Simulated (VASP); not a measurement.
# Density of states of CoSi₂

CoSi₂ (space group Fm3̄m, No. 225), a = 5.299 Å. Computed with SCAN in VASP (11 × 11 × 11 k-points). The cell was relaxed with SCAN. Zero is the Fermi level.

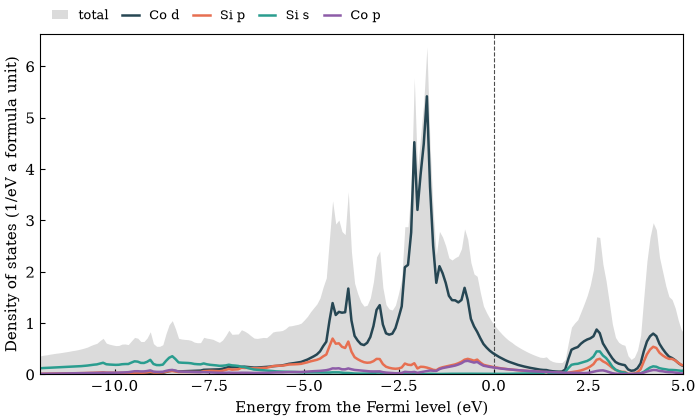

The density of states at the Fermi level is 0.98 per eV and formula unit. Free of electron–phonon enhancement, the electronic heat capacity that goes with it has γ = 2.3 mJ/(mol K²). The run allowed for magnetic moments and ended with none. What lies between the atoms' spheres is in the total alone.

The run (VASP, SCF and DOS, SCAN, spin-polarised, CoSi2, 3 atoms, k-mesh 11×11×11, cutoff 400 eV) took 24 s on 8 MPI ranks of Intel Xeon 6975P-C (Granite Rapids), shared host.
